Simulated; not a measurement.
# LiAg(100) (Pm-3m bulk, slab 13 Å thick): what a tunnelling microscope would see, part 2 of 2

Aim: relax LiAg(100) (Pm-3m bulk, slab 13 Å thick), then simulate its STM images at several biases.

DFT PBE, scalar-relativistic, plane waves, PAW. Earlier steps stand in the parts before.

**4. STM images**

The STM signal is simulated in the Tersoff–Hamann approximation, with heights counted from the topmost nucleus.

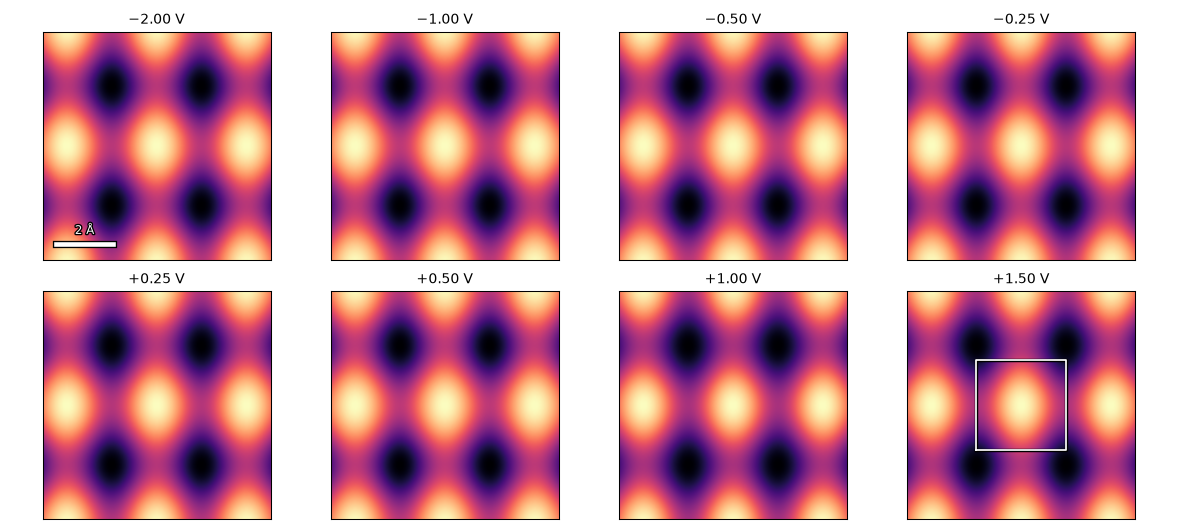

Constant-current images of LiAg(100) (Pm-3m bulk, slab 13 Å thick) at 8 sample biases, each on its own colour scale; the last shows the surface cell.

How do the images change with bias?

| bias | set point (e/Å³) | corrugation | brightest over |
| --- | --- | --- | --- |
| −2.00 V | 3.6 × 10⁻⁴ | 19 pm | top Ag atoms |
| −1.00 V | 2.0 × 10⁻⁴ | 20 pm | top Ag atoms |
| −0.50 V | 1.4 × 10⁻⁴ | 18 pm | top Ag atoms |
| −0.25 V | 8.3 × 10⁻⁵ | 19 pm | top Ag atoms |
| +0.25 V | 8.3 × 10⁻⁵ | 17 pm | top Ag atoms |
| +0.50 V | 1.9 × 10⁻⁴ | 20 pm | top Ag atoms |
| +1.00 V | 4.3 × 10⁻⁴ | 12 pm | top Ag atoms |
| +1.50 V | 1.0 × 10⁻³ | 11 pm | top Ag atoms |

The slab has states at the Fermi level, though not all of them need reach the top face. Its work function (top face) is 4.17 eV.

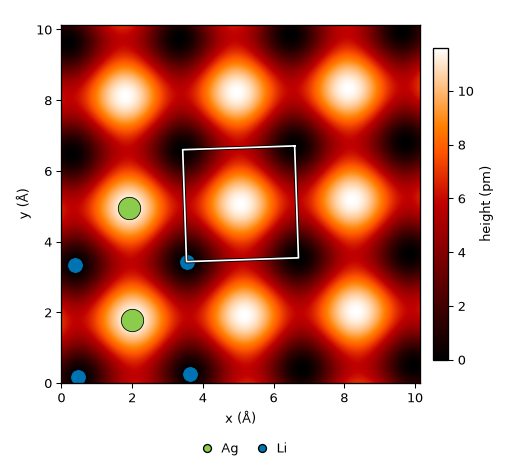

Constant-current image at a set point of 2.9 × 10⁻⁵ e/Å³, bias −0.25 V (filled states); exposed atoms are drawn over one corner and one cell is outlined.

The brightest spots lie over the top Ag atoms; the darkest points are over the Li atoms about 1.5 Å below the slab's top atoms. The corrugation is 12 pm at a mean tip height of 3.5 Å.

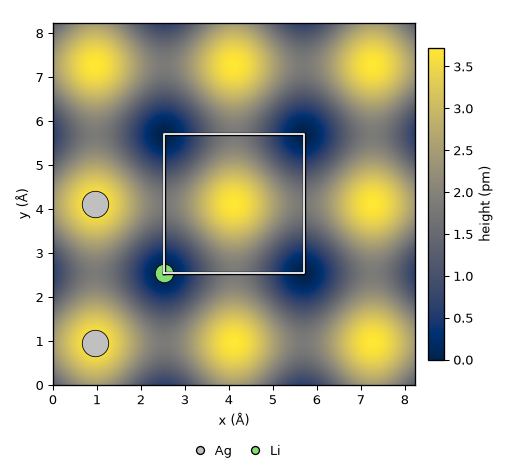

Constant-current image at a set point of 3.8 × 10⁻⁶ e/Å³, bias +0.25 V (empty states); exposed atoms are drawn over one corner and one cell is outlined.

The brightest spots lie over the top Ag atoms; the darkest points are over the Li atoms about 1.5 Å below the slab's top atoms. The corrugation is 4 pm at a mean tip height of 4.5 Å. So weak a contrast depends on the k-mesh and on the tip.

**5. More from the same densities**

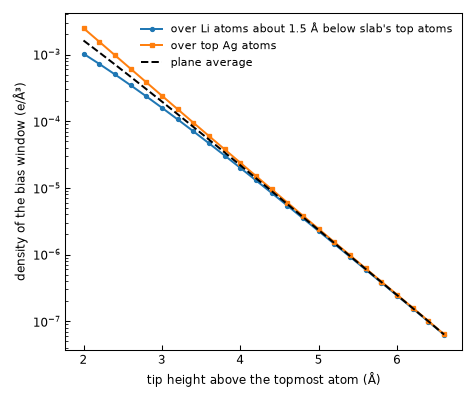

Approach curves over LiAg(100) (Pm-3m bulk, slab 13 Å thick) at a sample bias of −1.00 V.

Estimate the decay constant and the apparent barrier, and compare with the vacuum level.

Near 4 Å the plane average falls as exp(−2.22 z/Å), a factor of 9.3 per ångström, which gives an apparent barrier of 4.7 eV (0.952 eV Å² times the slope squared). The vacuum level lies 4.17 eV above zero bias.

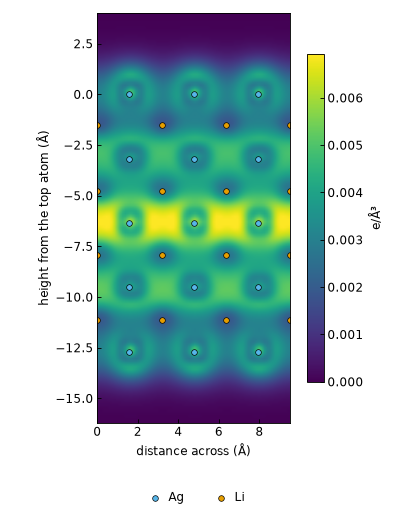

Density of all states between −0.25 and 0.00 eV from the Fermi level in LiAg(100) (Pm-3m bulk, slab 13 Å thick): side view, averaged along the second cell vector.

The density is that of the smooth PAW orbitals, smoothed near the nuclei.

How is this energy window spread over the atomic planes?

The window holds 0.67 states per cell. Shares by plane, top to bottom: Ag 13 %, Li 7 %, Ag 11 %, Li 10 %, Ag 16 %, Li 10 %, Ag 11 %, Li 8 %, Ag 13 %. The states spread through the slab.

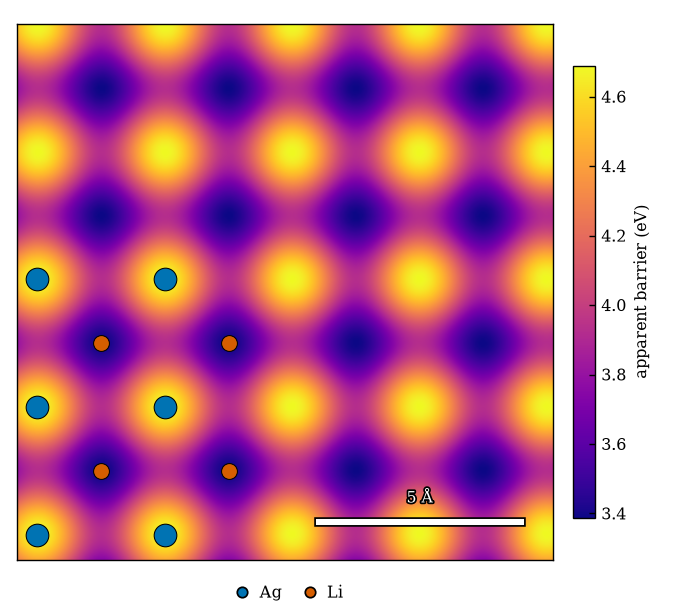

Map of the apparent barrier height, 0.952 eV Å² × (d ln I/dz)², 3.0 Å above LiAg(100) (Pm-3m bulk, slab 13 Å thick) at −0.25 V; lighter colours are higher.

Where is the apparent barrier highest and lowest, and over what range?

It is highest, 4.7 eV, over the top Ag atoms, and lowest, 3.4 eV, over the Li atoms about 1.5 Å below the slab's top atoms. The vacuum level lies 4.17 eV above zero bias.

**6. Summary of results**

This closing draws on all 2 parts.

| quantity | value |
| --- | --- |
| work function, top face | 4.17 eV |
| gap of the slab on its mesh | none (metal) |
| corrugation at −0.25 V, tip 3.5 Å up | 12 pm |
| corrugation at +0.25 V, tip 4.5 Å up | 4 pm |

At −0.25 V the brightest spots lie over the top Ag atoms; the darkest points are over the Li atoms about 1.5 Å below the slab's top atoms. At +0.25 V the brightest spots lie over the top Ag atoms; the darkest points are over the Li atoms about 1.5 Å below the slab's top atoms. A real tip's own states and forces would change the contrast.

Timing: of two timed runs behind this (inputs of 9 atoms), the shorter took 1.7 min of wall time and the longer 2.3 min, on one thread of Arm Neoverse V1. For example: PBE relaxation, 1.7 min. Launch command: `dft run input.yaml --threads 1 --pin off --max-ram 2211MiB --backend cpu --events-out ev --progress --plain --runs-dir out`. The hosts were shared, and the program was a development build.
